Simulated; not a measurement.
# Relaxation around K on the Ca site in CaO

K on the Ca site in CaO, a crystal with space group Fm3̄m: neutral, in a supercell of 54 atoms whose total spin moment was set to 1 μB. The atoms were relaxed with r²SCAN.

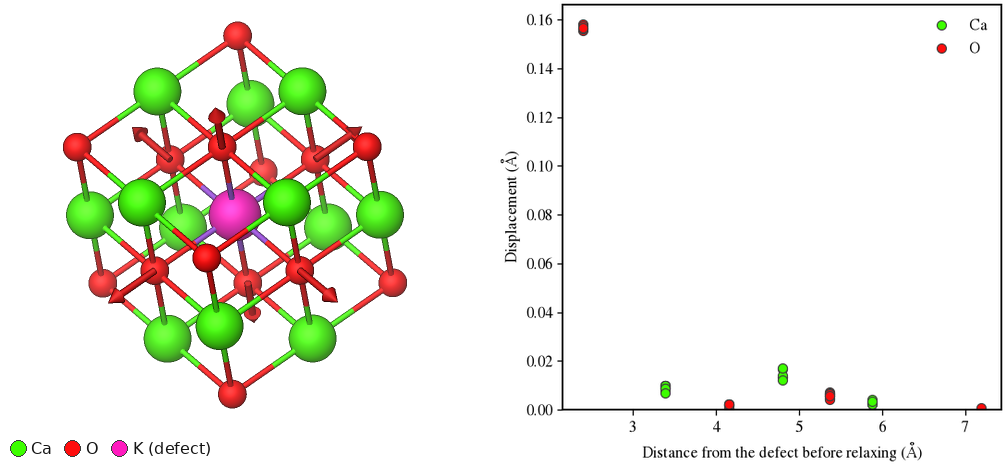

Left: the surroundings of the defect before relaxing, with arrows 9 times as long as the displacements. Right: how far each other atom moves.

The nearest neighbours of the K atom are six O. Their distance from it grows from 2.40 to 2.55 Å on average. The largest displacement of another atom is 0.16 Å; beyond 5.1 Å, half the shortest distance between a defect and its periodic image, no atom moves by more than 0.01 Å.

Cost of the run (relaxation of atoms, r2SCAN, spin-polarised, KCa26O27, 54 atoms, k-mesh 1×1×1, cutoff 500 eV): 7 min of wall time on 4 threads of Arm Neoverse V2, shared host.
